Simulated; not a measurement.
Run report: LuRu3B2, single-point calculation

LuRu3B2 (P6/mmm, 6 atoms in the cell), computed with DFT PBEsol, scalar-relativistic, plane waves, PAW, no spin polarisation.

The structure derives from an entry of the Crystallography Open Database. Figures and captions count atoms from 1; the log counts them from 0 in places.

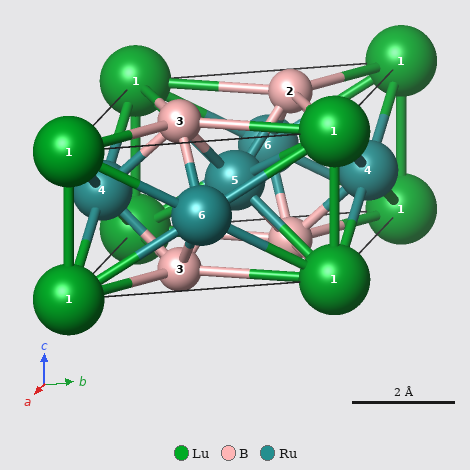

Figure 1. The input geometry (ball-and-stick view of the cell of the calculation, seen slightly off an axis; atoms are numbered from 1 in the order of the input). An atom can appear more than once, as a periodic image.

### The input
```yaml
crystal:
  lattice:
    - [5.45706785, 0.0, 0.0]
    - [-2.72853392, 4.72595938, 0.0]
    - [0.0, 0.0, 3.02601939]
  atoms:
    - { symbol: Lu, position: [0.0, 0.0, 0.0] }
    - { symbol: B, position: [0.3333333333, 0.6666666667, 0.0] }
    - { symbol: B, position: [0.6666666667, 0.3333333333, 0.0] }
    - { symbol: Ru, position: [0.5, 0.0, 0.5] }
    - { symbol: Ru, position: [0.5, 0.5, 0.5] }
    - { symbol: Ru, position: [0.0, 0.5, 0.5] }
basis:
  ecutwfc: 420
kpoints:
  mp_grid: { grid: [6, 6, 6] }
hamiltonian:
  xc: pbesol
scf:
  occupations: { method: gaussian, width: 0.1 }
output:
  forces: true
  stress: true
  eigenvalues: true
```

Run on 8 threads of Arm Neoverse V2, 24 GiB of memory available, shared host.

Command:
```bash
dft run input.yaml --threads 8 --pin off --max-ram 14336MiB --backend cpu --events-out ev --progress --plain --runs-dir out
```

### Output
```
Engine: dft, aarch64-unknown-linux-gnu
Pseudopotentials: kind: paw
Pseudopotential: Lu, paw, valence charge 25, recommended cutoff 420 eV (normal), Lu.paw
Pseudopotential: B, paw, valence charge 3, recommended cutoff 420 eV (normal), B.paw
Pseudopotential: Ru, paw, valence charge 16, recommended cutoff 420 eV (normal), Ru.paw
Functional definition: PBEsol
  exchange = pbesol_x
  correlation = pbesol_c
Crystal: 6 atoms, lattice volume = 78.041 Å³
Basis set: ecut = 420 eV, 1529 PW (Γ), exchange–correlation on 80×80×48 points (8 copies of the dense FFT grid, shifted against one another)
Bands: 48, of which v1, the nominal top of the filled ones, is band 40 counted from 1 (39 counted from 0)
Symmetry: 24 space group operations
Space group: P6/mmm (ITA 191), of the structure as read, at distance tolerance 4.3e-5 Å
k-points: 28 of 216
Non-local potential: Lu, projectors of the file, l = 0: 3, l = 1: 2, l = 2: 2, l = 3: 3
Non-local potential: B, projectors of the file, l = 0: 2, l = 1: 2, l = 2: 1
Non-local potential: Ru, projectors of the file, l = 0: 3, l = 1: 2, l = 2: 2, l = 3: 1
PAW form: soft (Blöchl's): semilocal exchange-correlation on the pseudo side does not see the compensation charge
PAW frozen core: Lu, regenerated for the run's functional, and the local potential with it (the file was generated under x = pbe(κ = 0.804, μ = 0.2195149727645171), c = pbe(β = 0.06672455060314922))
PAW frozen core: B, regenerated for the run's functional, and the local potential with it (the file was generated under x = pbe(κ = 0.804, μ = 0.2195149727645171), c = pbe(β = 0.06672455060314922))
PAW frozen core: Ru, regenerated for the run's functional, and the local potential with it (the file was generated under x = pbe(κ = 0.804, μ = 0.2195149727645171), c = pbe(β = 0.06672455060314922))
PAW one-centre angular grid: Lu, 590 points (default); XC on 64 Gauss nodes
PAW one-centre angular grid: B, 110 points (default); XC on 64 Gauss nodes
PAW one-centre angular grid: Ru, 590 points (default); XC on 64 Gauss nodes
Initial density: superposition of atomic densities (neutral atoms: chi_scale 0, normalization atom), corrected by the library's trained network
Initial wavefunctions: pseudopotential atomic-orbital guess
Functional: x = pbesol(κ = 0.804, μ = 0.12345679012345678), c = pbesol(β = 0.046)
SCF iter   1: F=—  HF=-32369.154935 eV  |F-HF|=—  |Δ(HF+E_count)|=         —  Δρ=7.07e-3  dr2=5.43e-2  ethr=1.77e-3  ⟨swp⟩=6.1  Hψ=5576  notcnv=0
preconditioner: auto → Kerker (q_TF=auto, 2.734 Å⁻¹)  [metal: Δε(μ)=0.028 eV  Ē_g=9.243 eV  σ=0.100 eV  W_gap=0.15  n_scr=32 (ndim 8)  ℏωp=30.6 eV  f_vac=0.000  D(μ)=3.99/eV (n_scr^D=32)]
SCF iter   2: F=—  HF=-32369.142040 eV  |F-HF|=—  |Δ(HF+E_count)|=   1.29e-2  Δρ=3.32e-3  dr2=1.41e-2  ethr=6.88e-5  ⟨swp⟩=2.1  Hψ=2629  notcnv=0  defer=4
SCF iter   3: F=—  HF=-32369.140061 eV  |F-HF|=—  |Δ(HF+E_count)|=   1.98e-3  Δρ=8.82e-4  dr2=6.88e-4  ethr=1.78e-5  ⟨swp⟩=2.1  Hψ=1914  notcnv=0  defer=4
SCF iter   4: F=—  HF=-32369.140013 eV  |F-HF|=—  |Δ(HF+E_count)|=   4.84e-5  Δρ=4.05e-4  dr2=1.47e-4  ethr=8.71e-7  ⟨swp⟩=2.9  Hψ=2585  notcnv=0  defer=4
SCF iter   5: F=—  HF=-32369.139957 eV  |F-HF|=—  |Δ(HF+E_count)|=   5.63e-5  Δρ=2.37e-4  dr2=9.26e-5  ethr=1.86e-7  ⟨swp⟩=3.0  Hψ=2765  notcnv=0  defer=4
SCF iter   6: F=—  HF=-32369.139916 eV  |F-HF|=—  |Δ(HF+E_count)|=   4.07e-5  Δρ=9.32e-5  dr2=1.62e-5  ethr=1.17e-7  ⟨swp⟩=2.5  Hψ=2272  notcnv=0  defer=4
SCF iter   7: F=—  HF=-32369.139907 eV  |F-HF|=—  |Δ(HF+E_count)|=   8.58e-6  Δρ=1.96e-5  dr2=3.72e-7  ethr=2.05e-8  ⟨swp⟩=2.4  Hψ=2363  notcnv=0  defer=4
SCF iter   8: F=-32369.139907 eV  HF=-32369.139907 eV  |F-HF|=1.32e-8  |Δ(HF+E_count)|=   2.70e-7  Δρ=4.81e-6  dr2=2.35e-8  ethr=1.27e-10  ⟨swp⟩=12.6  Hψ=8777  notcnv=0
SCF 1 converged in 8 iterations: F = -32369.139907 eV  dr2 = 2.35e-8
  greatest PAW one-centre occupation: 0.999 electrons in one spin orbital (limit 2), on the Ru atom at site 3 (counted from 0), in its partial waves of l = 0
```

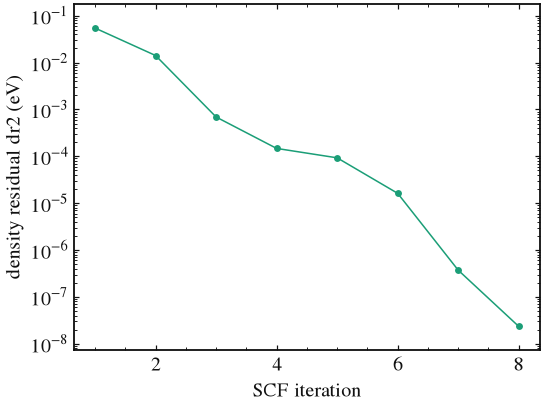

Figure 2. Convergence of the self-consistent field: density residual dr2 against the SCF iteration. The residual falls at every step.

```
SCF converged after 8 iterations
Free energy (F): -32369.139907 eV
Harris-Foulkes:  -32369.139907 eV  (|F-HF|=1.32e-8)
Internal energy: -32369.120272 eV  (E = F + TS)
E sigma→0 (E₀):  -32369.130090 eV
Entropy (-TS):   -0.019635 eV (-3.272 meV/atom)
Fermi energy:    18.814992 eV
--- Per-component energies (eV) ---
  E_band       = -150.511479
  E_kinetic    = 2059.503581
  E_local      = -10606.631429  (includes V_loc(G=0)·N_el)
  E_nonlocal   = 1640.901662
  E_hartree    = 4065.766095
  E_xc         = -850.414132
  E_vxc        = -1051.826027  (∫ρ·V_xc dr)
  E_paw        = -17605.146478  (= ΣΔE_a)
  E_vpaw       = -323.988074  (= ΣTr[D̂ρ^β])
  E_aug_tail   = -0.000564  (compensation charges beyond the density's cutoff)
  E_ewald      = -11075.080486
  E_core_change = 1.981477  (= ΣΔE_core)
  E_smearing   = -0.019635  (= −TS)
  E_closure    = -0.000000  (closes the sum)
  Σ components = -32369.139907   (vs F -32369.139907, Δ=0.00e0)
--- Forces (eV/Å), atoms counted from 1 ---
  atom   1  Lu     0.00000000    -0.00000000     0.00000000
  atom   2  B     -0.00000000     0.00000000     0.00000000
  atom   3  B      0.00000000    -0.00000000    -0.00000000
  atom   4  Ru    -0.00000000    -0.00000000     0.00000000
  atom   5  Ru     0.00000000     0.00000000     0.00000000
  atom   6  Ru     0.00000000     0.00000000     0.00000000
  max |Σ_I F_I| component: 1.85e-17 eV/Å
--- Stress (GPa, compression-positive) ---
       -5.457822       0.000000       0.000000
        0.000000      -5.457822      -0.000000
        0.000000      -0.000000      -8.256867
  P = ⅓ Tr σ = -6.3908 GPa (-63.908 kbar)
--- Band table (eV; the first three rows and the last of 28) ---
  k-point 0: bands = ["-53.5266", "-53.4501", "-53.4501", "-36.7552", "-24.1455", "-23.6494", "-23.6494", "-23.5319", "-23.4479", "-23.4479", "-23.2774", "-23.2774", "-23.1391", "-7.4136", "-7.4136", "-7.1605", "8.4781", "12.9260", "12.9260", "13.1808", "13.4271", "13.7492", "14.3302", "14.3976", "14.3976", "14.4915", "14.5183", "14.5183", "14.5412", "14.5965", "15.3503", "15.3503", "17.1909", "17.1909", "18.0378", "18.0378", "18.0844", "18.0844", "18.9296", "18.9296", "19.2460", "20.0735", "20.7884", "20.8502", "22.2944", "22.2944", "24.6926", "24.6926"]
  k-point 1: bands = ["-53.5232", "-53.4468", "-53.4468", "-36.7414", "-24.1393", "-23.6436", "-23.6436", "-23.5813", "-23.4938", "-23.4938", "-23.2732", "-23.2732", "-23.1356", "-7.3966", "-7.3898", "-7.3898", "8.9628", "11.7493", "13.4813", "13.4813", "13.5734", "14.4137", "14.4137", "14.4480", "14.5055", "14.5055", "14.5367", "14.5481", "14.5930", "15.3690", "15.6428", "15.6428", "15.6702", "15.6702", "18.2289", "18.2289", "18.3851", "18.3851", "18.9239", "19.3951", "19.3951", "20.2261", "20.8652", "21.2320", "22.0156", "22.0156", "23.8233", "23.8233"]
  k-point 2: bands = ["-53.5162", "-53.4400", "-53.4400", "-36.7136", "-24.1269", "-23.6791", "-23.6319", "-23.6319", "-23.5848", "-23.5848", "-23.2649", "-23.2649", "-23.1286", "-7.8430", "-7.3417", "-7.3417", "10.2129", "10.5855", "13.2144", "14.2709", "14.2709", "14.3551", "14.3551", "14.3754", "14.5264", "14.5581", "14.5581", "14.5632", "14.8493", "14.8493", "15.3717", "16.4943", "16.4943", "16.8091", "17.7175", "17.7175", "18.3584", "18.5439", "18.5439", "19.1839", "19.1839", "19.8899", "20.8952", "21.0858", "21.0858", "23.1510", "24.8748", "25.0853"]
  k-point 27: bands = ["-53.4748", "-53.4748", "-53.4367", "-36.6996", "-23.8389", "-23.8389", "-23.6795", "-23.6795", "-23.6299", "-23.5268", "-23.3643", "-23.2335", "-23.2335", "-8.0451", "-7.3119", "-7.3119", "11.1018", "11.1018", "13.4730", "13.4730", "13.8526", "14.3650", "14.4650", "14.4650", "14.4794", "14.4794", "14.5005", "14.5406", "15.2854", "15.3268", "15.3268", "15.7382", "15.7382", "16.0616", "17.9504", "18.2307", "18.2307", "18.2514", "18.2514", "19.5337", "19.9577", "19.9577", "20.0752", "21.4714", "23.4199", "23.4199", "24.0514", "24.0514"]
```

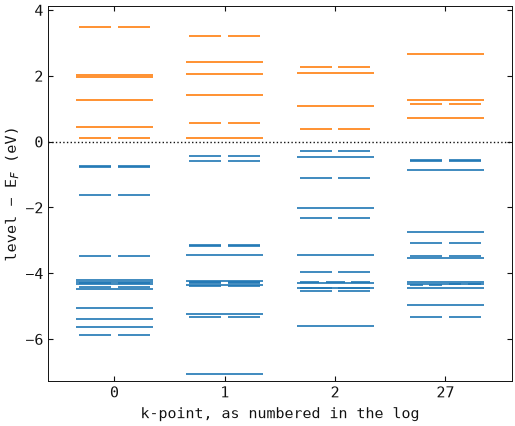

Figure 3. Kohn–Sham levels near the Fermi level (dotted) at the few k-points that the log prints; levels within 0.02 eV of each other stand side by side. The system is metallic on the full mesh.

### Summary

```csv
quantity,value
outcome,converged
space group (tolerance 0.01 Å),P6/mmm (191)
electrons treated,79
free energy,−32369.1399 eV
Fermi energy,18.815 eV
gap on the k-point mesh,none (metallic)
pressure,−6.39 GPa
largest force (length of the vector),under 0.001 eV/Å
wall time,1.1 s (CPU time 6.6 s)
peak memory,0.54 GiB
```

The cell is under a tension of 6.4 GPa at this level, so it is not at its equilibrium volume.
